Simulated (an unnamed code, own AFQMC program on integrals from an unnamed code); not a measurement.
# ZrCH3 (doublet): AFQMC on the coupled-cluster ladder at distance Zr1–C2 = 1.709 Å, def2-SVP

How near does AFQMC come to the top of the ladder for ZrCH3 (doublet)?

The runs use the unnamed code, Gaussian basis, and an in-house AFQMC program on its integrals; all values are calculated; def2-SVP, frozen cores.

To be run: PBE (unrestricted); CCSD(T) on ROHF; r2SCAN (unrestricted); PBE0 (unrestricted); B3LYP (unrestricted); CCSDT(Q) on ROHF; wB97M-V (unrestricted); B2PLYP (unrestricted); Phaseless AFQMC, CISD trial on ROHF; CCSD(T) on UHF; CCSDT(Q) on UHF; Phaseless AFQMC, CISD trial on UHF.

7 further runs of the same task are left out: 1 for a known fault of the program, 6 that didn't finish.

## 1. What is computed

The geometry derives from a PBE0/def2-TZVP stationary point (not a proven minimum). One bond is set to the value named and the two fragments are kept rigid. No spin-orbit coupling is included. Elements past krypton take def2 core potentials.

5 atoms, charge 0, spin multiplicity 2.

Atoms are counted from 1 here; the program's logs count them from 0.

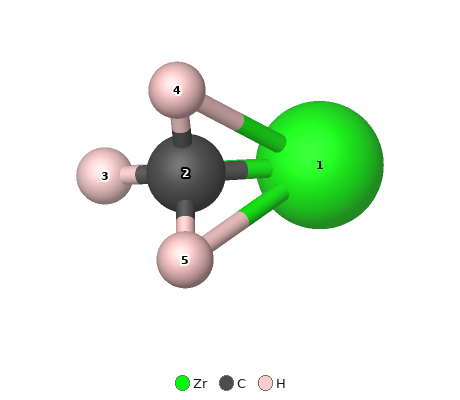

The structure; zirconium green, carbon dark grey, hydrogen pink; atoms are numbered from 1 in the order of the file.

## 2. PBE (unrestricted)

Input file in.yaml:

```yaml
crystal:
  periodic: [false, false, false]
  atoms:
    - {symbol: Zr, position_ang: [0.000000, 0.000301, 0.252444]}
    - {symbol: C, position_ang: [0.000000, 0.002652, -1.456555]}
    - {symbol: H, position_ang: [-0.000116, -1.051719, -1.771388]}
    - {symbol: H, position_ang: [0.893681, 0.496351, -1.859838]}
    - {symbol: H, position_ang: [-0.893571, 0.496548, -1.859838]}
basis:
  gaussian: {orbitals: def2-SVP}
magnetization: {spin_polarized: true, initial_magnetization: 1}
hamiltonian: {xc: {name: PBE}}
output: {orbitals: {seedname: orbitals}}
```

Launch:

```bash
> dft run in.yaml --threads 1 --pin off --events-out ev --progress --plain --max-ram 8192MiB --backend cpu
```

Standard output:

```text
Functional definition: PBE
  name "PBE"
  cite "Perdew, Burke & Ernzerhof, Phys. Rev. Lett. 77, 3865 (1996) doi:10.1103/PhysRevLett.77.3865"
  parent pbe
  parameter kappa = 0.804
  parameter beta = 0.06672455060314922
  exchange = pbe_x(kappa = kappa, mu = beta*pi^2/3)
  correlation = pbe_c(beta = beta)
610 factors; their error is unknown
mean field evaluation 1: about -2339.0519 eV, gradient 5.6e1 eV
mean field evaluation 2: about -2254.4753 eV, gradient 1.1e2 eV
mean field evaluation 4: about -2356.4906 eV, gradient 1.4e1 eV
mean field evaluation 8: about -2357.8470 eV, gradient 2.1e-1 eV
mean field evaluation 16: about -2357.8279 eV, gradient 5.0e-3 eV
mean field evaluation 32: about -2357.8769 eV, gradient 1.4e-1 eV
mean field evaluation 64: about -2357.7297 eV, gradient 3.2e0 eV
mean field evaluation 96: about -2357.8302 eV, gradient 3.8e-2 eV
mean field evaluation 128: about -2357.2010 eV, gradient 2.9e0 eV
mean field evaluation 160: about -2357.5000 eV, gradient 3.5e0 eV
mean field evaluation 192: about -2357.8351 eV, gradient 2.1e-1 eV
mean field evaluation 224: about -2355.7966 eV, gradient 6.3e0 eV
mean field evaluation 256: about -2356.5627 eV, gradient 2.1e0 eV
mean field -2357.88427272 eV, -86.6506487912 hartree, gradient 1.9e-6 eV, S^2 1.178987; 16 other end points of the search recorded, 0 dependent functions left out
reference -2357.88431865 eV, -86.6506504789 hartree; 11, 10 occupied and 49, 50 virtual orbitals, 610 factors
Total energy: -2357.88431865 eV, -86.6506504789 hartree
```

Wall time 30 s (1 thread of AMD EPYC 7R13 (Zen 3), shared host); peak memory 0.73 GiB.

From the report: ⟨S²⟩ of the determinant 1.179 (pure doublet: 0.75).

## 3. CCSD(T) on ROHF

in.yaml, as its differences from that of step 2:

```diff
@@ -10,4 +10,3 @@
   gaussian: {orbitals: def2-SVP}
-magnetization: {spin_polarized: true, initial_magnetization: 1}
-hamiltonian: {xc: {name: PBE}}
-output: {orbitals: {seedname: orbitals}}
+magnetization: {spin_polarized: false, initial_magnetization: 1}
+correlation: {method: ccsd_t, electrons: outside_noble_gas, hamiltonian_folder: ham}
```

Launch:

```bash
> dft run in.yaml --threads 1 --pin off --events-out ev --progress --plain --max-ram 24576MiB --backend cuda --devices 0, --max-vram 18GiB
```

Standard output, cut to the lines that bear on the results:

```text
Functional definition: HF
  name "HF"
  cite "Fock, Z. Phys. 61, 126 (1930) doi:10.1007/BF01340294"
  parent pbe
[...]
633 factors; integrals over basis functions are off by at most 9.8e-4 eV
[...]
mean field -2337.11931358 eV, -85.8875506178 hartree, gradient 2.2e-6 eV, S^2 0.750000; 30 other end points of the search recorded, 0 dependent functions left out
[...]
determinant -2337.11931358 eV, -85.8875506178 hartree, with singles and doubles -2343.86799912 eV, -86.1355602370 hartree
determinant -2337.11926825 eV, -85.8875489517 hartree, with singles and doubles -2343.86765815 eV, -86.1355477063 hartree
determinant -2337.11838743 eV, -85.8875165822 hartree, with singles and doubles -2343.86982333 eV, -86.1356272753 hartree
determinant -2337.11837417 eV, -85.8875160948 hartree, with singles and doubles -2343.86968356 eV, -86.1356221388 hartree
[...]
determinant -2337.11931358 eV, -85.8875506178 hartree, with singles and doubles -2343.87224549 eV, -86.1357162882 hartree
determinant -2337.11926825 eV, -85.8875489517 hartree, with singles and doubles -2343.87203964 eV, -86.1357087234 hartree
determinant -2337.11838743 eV, -85.8875165822 hartree, with singles and doubles -2343.87389890 eV, -86.1357770496 hartree
determinant -2337.11837417 eV, -85.8875160948 hartree, with singles and doubles -2343.87383614 eV, -86.1357747432 hartree
[...]
5 core orbitals not correlated: weight in the atoms' cores, before any rotation towards them, 0.968 or more for the frozen orbitals, at most 0.019 for the correlated occupied ones
reference -2337.11838743 eV, -85.8875165822 hartree; 6, 5 occupied and 49, 50 virtual orbitals, 633 factors
second order -6.05408057 eV of doubles, -0.00992822 eV of singles
cycle   1  -6.75551245 eV  change   -9.8e-7 eV  update   5.6e-6
perturbative correction -0.25751688 eV, -0.0094635709 hartree
Total energy: -2344.13141676 eV, -86.1452406565 hartree
```

Run time: 60 s. Hardware: 1 × NVIDIA H100 80GB HBM3 with 1 thread of AMD EPYC 7R13 (Zen 3), shared host; peak host memory 0.81 GiB.

From the report: correlation -7.0130 eV; T1 0.025; largest double amplitude 0.11.

This run also writes the integrals to the folder ham.

## 4. r2SCAN (unrestricted)

in.yaml, as its differences from that of step 3:

```diff
@@ -10,3 +10,3 @@
   gaussian: {orbitals: def2-SVP}
-magnetization: {spin_polarized: false, initial_magnetization: 1}
-correlation: {method: ccsd_t, electrons: outside_noble_gas, hamiltonian_folder: ham}
+magnetization: {spin_polarized: true, initial_magnetization: 1}
+hamiltonian: {xc: {name: r2SCAN}}
```

Launch:

```bash
> dft run in.yaml --threads 1 --pin off --events-out ev --progress --plain --max-ram 8192MiB --backend cpu
```

Standard output, cut to the lines that bear on the results:

```text
Functional definition: r2SCAN
  name "r2SCAN"
  cite "Furness, Kaplan, Ning, Perdew & Sun, J. Phys. Chem. Lett. 11, 8208 (2020) doi:10.1021/acs.jpclett.0c02405"
  cite "Furness, Kaplan, Ning, Perdew & Sun, J. Phys. Chem. Lett. 11, 9248 (2020) doi:10.1021/acs.jpclett.0c03077"
  parent r2scan
[...]
610 factors; their error is unknown
[...]
mean field -2358.98206920 eV, -86.6909920678 hartree, gradient 4.3e-6 eV, S^2 1.402993; 13 other end points of the search recorded, 0 dependent functions left out
reference -2358.98210111 eV, -86.6909932402 hartree; 11, 10 occupied and 49, 50 virtual orbitals, 610 factors
Total energy: -2358.98210111 eV, -86.6909932402 hartree
```

Run time: 40 s. Hardware: 1 thread of AMD EPYC 7R13 (Zen 3), shared host; peak memory 0.73 GiB.

From the report: ⟨S²⟩ of the determinant 1.403 (pure doublet: 0.75). The determinant is far from a pure spin state, so its energy mixes those of several spin states (harmless only where they are near-degenerate, as at dissociation).

## 5. PBE0 (unrestricted)

in.yaml, as its differences from that of step 4:

```diff
@@ -11,2 +11,3 @@
 magnetization: {spin_polarized: true, initial_magnetization: 1}
-hamiltonian: {xc: {name: r2SCAN}}
+hamiltonian: {xc: {name: PBE0}}
+output: {orbitals: {seedname: orbitals}}
```

The command is unchanged.

Standard output, cut to the lines that bear on the results:

```text
Functional definition: PBE0
  name "PBE0"
  cite "Adamo & Barone, J. Chem. Phys. 110, 6158 (1999) doi:10.1063/1.478522"
  cite "Perdew, Burke & Ernzerhof, Phys. Rev. Lett. 77, 3865 (1996) doi:10.1103/PhysRevLett.77.3865"
  parent pbe
[...]
685 factors; their error is unknown
[...]
mean field -2357.46404010 eV, -86.6352055271 hartree, gradient 5.4e-6 eV, S^2 1.139254; 6 other end points of the search recorded, 0 dependent functions left out
reference -2357.46407496 eV, -86.6352068084 hartree; 11, 10 occupied and 49, 50 virtual orbitals, 685 factors
Total energy: -2357.46407496 eV, -86.6352068084 hartree
```

Run time: 11 s. Hardware: 1 thread of AMD EPYC 7R13 (Zen 3), shared host; peak memory 0.73 GiB.

From the report: ⟨S²⟩ of the determinant 1.139 (pure doublet: 0.75).

## 6. B3LYP (unrestricted)

in.yaml, as its differences from that of step 5:

```diff
@@ -11,3 +11,2 @@
 magnetization: {spin_polarized: true, initial_magnetization: 1}
-hamiltonian: {xc: {name: PBE0}}
-output: {orbitals: {seedname: orbitals}}
+hamiltonian: {xc: {name: B3LYP}}
```

The command is unchanged.

Standard output, cut to the lines that bear on the results:

```text
Functional definition: B3LYP
  name "B3LYP"
  cite "Stephens, Devlin, Chabalowski & Frisch, J. Phys. Chem. 98, 11623 (1994) doi:10.1021/j100096a001"
  cite "Becke, Phys. Rev. A 38, 3098 (1988) doi:10.1103/PhysRevA.38.3098"
  cite "Lee, Yang & Parr, Phys. Rev. B 37, 785 (1988) doi:10.1103/PhysRevB.37.785"
  cite "Vosko, Wilk & Nusair, Can. J. Phys. 58, 1200 (1980) doi:10.1139/p80-159"
[...]
654 factors; their error is unknown
[...]
mean field -2359.70232572 eV, -86.7174610066 hartree, gradient 5.4e-6 eV, S^2 0.850759; 5 other end points of the search recorded, 0 dependent functions left out
reference -2359.70254193 eV, -86.7174689522 hartree; 11, 10 occupied and 49, 50 virtual orbitals, 654 factors
Total energy: -2359.70254193 eV, -86.7174689522 hartree
```

Wall time 14 s (1 thread of AMD EPYC 7R13 (Zen 3), shared host); peak memory 0.73 GiB.

From the report: ⟨S²⟩ of the determinant 0.851 (pure doublet: 0.75).

## 7. CCSDT(Q) on ROHF

in.yaml, as its differences from that of step 6:

```diff
@@ -10,3 +10,3 @@
   gaussian: {orbitals: def2-SVP}
-magnetization: {spin_polarized: true, initial_magnetization: 1}
-hamiltonian: {xc: {name: B3LYP}}
+magnetization: {spin_polarized: false, initial_magnetization: 1}
+correlation: {method: ccsdt_q, electrons: outside_noble_gas}
```

Launch:

```bash
> dft run in.yaml --threads 1 --pin off --events-out ev --progress --plain --max-ram 24576MiB --backend cuda --devices 0, --max-vram 18GiB
```

Standard output, cut to the lines that bear on the results:

```text
Functional definition: HF
  name "HF"
  cite "Fock, Z. Phys. 61, 126 (1930) doi:10.1007/BF01340294"
  parent pbe
[...]
1137 factors; integrals over basis functions are off by at most 1.6e-7 eV
[...]
mean field -2337.11933196 eV, -85.8875512930 hartree, gradient 2.5e-10 eV, S^2 0.750000; 30 other end points of the search recorded, 0 dependent functions left out
[...]
determinant -2337.11933196 eV, -85.8875512930 hartree, with singles and doubles -2343.86801778 eV, -86.1355609225 hartree
determinant -2337.11928666 eV, -85.8875496285 hartree, with singles and doubles -2343.86767696 eV, -86.1355483978 hartree
determinant -2337.11840540 eV, -85.8875172428 hartree, with singles and doubles -2343.86984178 eV, -86.1356279533 hartree
determinant -2337.11839215 eV, -85.8875167558 hartree, with singles and doubles -2343.86970154 eV, -86.1356227998 hartree
[...]
determinant -2337.11928666 eV, -85.8875496285 hartree, with singles and doubles -2343.87205834 eV, -86.1357094105 hartree
determinant -2337.11840540 eV, -85.8875172428 hartree, with singles and doubles -2343.87391731 eV, -86.1357777265 hartree
determinant -2337.11839215 eV, -85.8875167558 hartree, with singles and doubles -2343.87385446 eV, -86.1357754166 hartree
[...]
5 core orbitals not correlated: weight in the atoms' cores, before any rotation towards them, 0.968 or more for the frozen orbitals, at most 0.019 for the correlated occupied ones
reference -2337.11840540 eV, -85.8875172428 hartree; 6, 5 occupied and 49, 50 virtual orbitals, 1137 factors
second order -6.05409987 eV of doubles, -0.00992823 eV of singles
cycle   1  -6.46651087 eV  change   -4.0e-1 eV  update   9.6e-2
[...]
cycle  32  -7.04577421 eV  change   -3.1e-7 eV  update   1.0e-6
perturbative correction -0.01521035 eV, -0.0005589700 hartree
Total energy: -2344.17938996 eV, -86.1470036391 hartree
```

It took 68 s on 1 × NVIDIA H100 80GB HBM3 with 1 thread of AMD EPYC 7R13 (Zen 3), shared host; peak host memory 0.86 GiB.

From the report: correlation -7.0610 eV; T1 0.026; largest double amplitude 0.12.

## 8. wB97M-V (unrestricted)

in.yaml, as its differences from that of step 7:

```diff
@@ -10,3 +10,4 @@
   gaussian: {orbitals: def2-SVP}
-magnetization: {spin_polarized: false, initial_magnetization: 1}
-correlation: {method: ccsdt_q, electrons: outside_noble_gas}
+magnetization: {spin_polarized: true, initial_magnetization: 1}
+hamiltonian: {xc: {name: wB97M-V}}
+output: {orbitals: {seedname: orbitals}}
```

Launch:

```bash
> dft run in.yaml --threads 1 --pin off --events-out ev --progress --plain --max-ram 8192MiB --backend cpu
```

Standard output, cut to the lines that bear on the results:

```text
Functional definition: wB97M-V
  name "wB97M-V"
  cite "Mardirossian & Head-Gordon, J. Chem. Phys. 144, 214110 (2016) doi:10.1063/1.4952647"
  cite "Becke, J. Chem. Phys. 107, 8554 (1997) doi:10.1063/1.475007"
  cite "Vydrov & Van Voorhis, J. Chem. Phys. 133, 244103 (2010) doi:10.1063/1.3521275"
  # Of w^i u^j: cxij and so on, Table III.
[...]
  gx(w, u) = 1 - cx + cx01*u + cx10*w
  gss(w, u) = css00 + css04*u^4 + css10*w + css20*w^2 + css43*w^4*u^3
  gos(w, u) = cos00 + cos10*w + (cos20 + cos21*u)*w^2 + (cos60 + cos61*u)*w^6
[...]
      + integral(e_c_pw_mod_opposite_spin*gos(b97_w_opposite, b97_u_opposite)) + vv10(b, c)
639 factors; their error is unknown
178 factors; integrals over basis functions are off by at most 3.3e-5 eV
[...]
mean field -2355.95060638 eV, -86.5795878639 hartree, gradient 7.9e-6 eV, S^2 0.759022; 5 other end points of the search recorded, 0 dependent functions left out
reference -2355.95065669 eV, -86.5795897128 hartree; 11, 10 occupied and 49, 50 virtual orbitals, 639 factors
Total energy: -2355.95065669 eV, -86.5795897128 hartree
```

Wall time 1.7 min (1 thread of AMD EPYC 7R13 (Zen 3), shared host); peak memory 0.73 GiB.

From the report: ⟨S²⟩ of the determinant 0.759 (pure doublet: 0.75).

## 9. B2PLYP (unrestricted)

in.yaml, as its differences from that of step 8:

```diff
@@ -11,3 +11,3 @@
 magnetization: {spin_polarized: true, initial_magnetization: 1}
-hamiltonian: {xc: {name: wB97M-V}}
-output: {orbitals: {seedname: orbitals}}
+hamiltonian: {xc: {name: B2PLYP}}
+correlation: {electrons: outside_noble_gas}
```

Same command.

Standard output, cut to the lines that bear on the results:

```text
Functional definition: B2PLYP
  name "B2PLYP"
  cite "Grimme, J. Chem. Phys. 124, 034108 (2006) doi:10.1063/1.2148954"
  cite "Becke, Phys. Rev. A 38, 3098 (1988) doi:10.1103/PhysRevA.38.3098"
  cite "Lee, Yang & Parr, Phys. Rev. B 37, 785 (1988) doi:10.1103/PhysRevB.37.785"
[...]
633 factors; integrals over basis functions are off by at most 9.8e-4 eV
[...]
mean field -2351.16274032 eV, -86.4036370315 hartree, gradient 1.2e-8 eV, S^2 0.852546; 6 other end points of the search recorded, 0 dependent functions left out
5 core orbitals not correlated: weight in the atoms' cores, before any rotation towards them, 0.975 or more for the frozen orbitals, at most 0.014 for the correlated occupied ones
reference -2351.16287506 eV, -86.4036419829 hartree; 6, 5 occupied and 49, 50 virtual orbitals, 633 factors
second order -7.55230291 eV of doubles, -0.00000000 eV of singles
Total energy: -2353.20199684 eV, -86.4785783263 hartree
```

It took 27 s on 1 thread of AMD EPYC 7R13 (Zen 3), shared host; peak memory 1.6 GiB.

From the report: ⟨S²⟩ of the determinant 0.853 (pure doublet: 0.75).

## 10. Phaseless AFQMC, CISD trial on ROHF

It reads the integrals that the CCSD(T) run on this determinant wrote.

Launch:

```bash
> afqmc ham --method phaseless --trial cisd --walkers 4000 --populations 20 --least-time 60 --time-step 0.005 --steps-per-block 50 --equilibration-blocks 40 --max-blocks 4000 --target-error 0.0002 --factor-cut 1e-05 --start spin_pure --seed 2485 --release-times 0.24,0.5,1,1.5 --release-step 0.02 --release-every 3 --taylor-order 6
```

Standard output:

```text
orbitals 55  electrons 6 5  factors 490 of 633
reference energy -85.88751658 Eh
CCSD correlation -0.24826030 Eh in 18 cycles, weight of the determinant in the CISD state 0.8465
energy of the start -86.135771 Eh
 block  time / (1/Eh)  mean weight  energy / Eh
     1     0.250  0.9999  -86.132470
     2     0.500  1.0002  -86.134887
     3     0.750  1.0003  -86.137255
     4     1.000  0.9998  -86.139309
     5     1.250  1.0001  -86.140436
     6     1.500  0.9999  -86.141273
     7     1.750  1.0000  -86.142106
     8     2.000  1.0002  -86.142772
     9     2.250  1.0002  -86.142848
    10     2.500  0.9999  -86.143825
    11     2.750  0.9998  -86.144408
    13     3.250  1.0003  -86.144017
    15     3.750  1.0002  -86.145113
    17     4.250  0.9997  -86.145998
    19     4.750  0.9999  -86.145776
    21     5.250  0.9999  -86.145432
    23     5.750  1.0000  -86.145024
    25     6.250  0.9998  -86.146276
    27     6.750  1.0001  -86.145544
    29     7.250  0.9998  -86.146657
    31     7.750  1.0001  -86.145429
    33     8.250  0.9998  -86.145767
    35     8.750  1.0004  -86.146274
    37     9.250  1.0003  -86.146522
    39     9.750  1.0001  -86.144708
    41    10.250  1.0001  -86.144629
    43    10.750  1.0002  -86.145375
    45    11.250  0.9998  -86.145197
    47    11.750  1.0001  -86.146347
    49    12.250  1.0002  -86.145349
    51    12.750  0.9998  -86.146253
    53    13.250  1.0000  -86.147831
    55    13.750  0.9999  -86.146131
    57    14.250  1.0001  -86.147239
    59    14.750  0.9999  -86.145930
    61    15.250  1.0000  -86.145945
    63    15.750  1.0001  -86.146606
    65    16.250  1.0000  -86.146480
    67    16.750  1.0003  -86.146581
    69    17.250  0.9998  -86.144833
    71    17.750  0.9999  -86.145449
    73    18.250  1.0002  -86.146331
    75    18.750  0.9998  -86.146872
    77    19.250  0.9997  -86.146439
    79    19.750  1.0003  -86.147113
    81    20.250  0.9998  -86.145182
    83    20.750  1.0001  -86.145965
    85    21.250  1.0001  -86.146533
    87    21.750  1.0000  -86.145725
    89    22.250  1.0002  -86.146007
error from the spread of 20 populations
released: time / (1/Eh)  energy / Eh  error  mean overlap
  0.24  -86.146113  0.000134  1.0007
  0.50  -86.146284  0.000117  0.9974
  1.00  -86.146692  0.000148  0.9899
  1.50  -86.146724  0.000145  0.9928
energy -86.146044 +/- 0.000195 Eh
```

Hardware: 1 × NVIDIA H100 80GB HBM3 with 2 threads of AMD EPYC 7R13 (Zen 3), shared host.

Energy -2344.1533 ± 0.0053 eV. Caveats: constraint bias not in the error.

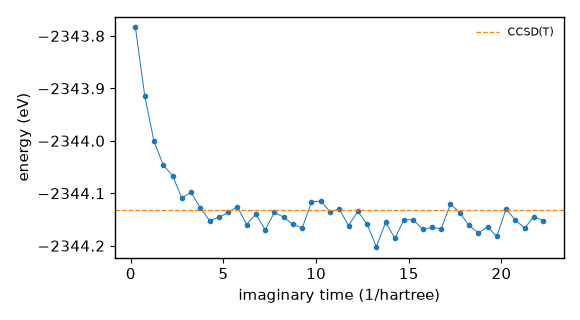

Block energies along the walk.

## 11. CCSD(T) on UHF

in.yaml, as its differences from that of step 9:

```diff
@@ -11,3 +11,2 @@
 magnetization: {spin_polarized: true, initial_magnetization: 1}
-hamiltonian: {xc: {name: B2PLYP}}
-correlation: {electrons: outside_noble_gas}
+correlation: {method: ccsd_t, electrons: outside_noble_gas, hamiltonian_folder: ham}
```

Launch:

```bash
> dft run in.yaml --threads 1 --pin off --events-out ev --progress --plain --max-ram 24576MiB --backend cuda --devices 0, --max-vram 18GiB
```

Standard output, cut to the lines that bear on the results:

```text
Functional definition: HF
  name "HF"
  cite "Fock, Z. Phys. 61, 126 (1930) doi:10.1007/BF01340294"
  parent pbe
[...]
633 factors; integrals over basis functions are off by at most 9.8e-4 eV
[...]
mean field -2337.27594285 eV, -85.8933066371 hartree, gradient 2.5e-7 eV, S^2 1.191637; 31 other end points of the search recorded, 0 dependent functions left out
determinant -2337.27594285 eV, -85.8933066371 hartree, with singles and doubles -2343.86724090 eV, -86.1355323730 hartree
determinant -2337.27455138 eV, -85.8932555018 hartree, with singles and doubles -2343.86531755 eV, -86.1354616910 hartree
determinant -2337.25078714 eV, -85.8923821819 hartree, with singles and doubles -2343.88530355 eV, -86.1361961629 hartree
determinant -2337.25034480 eV, -85.8923659263 hartree, with singles and doubles -2343.88732183 eV, -86.1362703334 hartree
[...]
determinant -2337.27594285 eV, -85.8933066371 hartree, with singles and doubles -2343.89879368 eV, -86.1366919160 hartree
determinant -2337.27455138 eV, -85.8932555018 hartree, with singles and doubles -2343.89633173 eV, -86.1366014411 hartree
determinant -2337.25078714 eV, -85.8923821819 hartree, with singles and doubles -2343.90536314 eV, -86.1369333392 hartree
determinant -2337.25034480 eV, -85.8923659263 hartree, with singles and doubles -2343.90720238 eV, -86.1370009301 hartree
5 core orbitals not correlated: weight in the atoms' cores, before any rotation towards them, 0.968 or more for the frozen orbitals, at most 0.019 for the correlated occupied ones
reference -2337.25034480 eV, -85.8923659263 hartree; 6, 5 occupied and 49, 50 virtual orbitals, 633 factors
second order -5.85549782 eV of doubles, -0.00000000 eV of singles
cycle   1  -6.65685502 eV  change    2.6e-6 eV  update   6.1e-6
perturbative correction -0.25453462 eV, -0.0093539748 hartree
Total energy: -2344.16173444 eV, -86.1463548109 hartree
```

Wall time 24 s (1 × NVIDIA H100 80GB HBM3 with 1 thread of AMD EPYC 7R13 (Zen 3), shared host); peak host memory 1.6 GiB.

From the report: ⟨S²⟩ of the determinant 1.070 (pure doublet: 0.75); correlation -6.9114 eV; T1 0.064; largest double amplitude 0.11.

This run also writes the integrals to the folder ham.

[end of part 1 of 2]
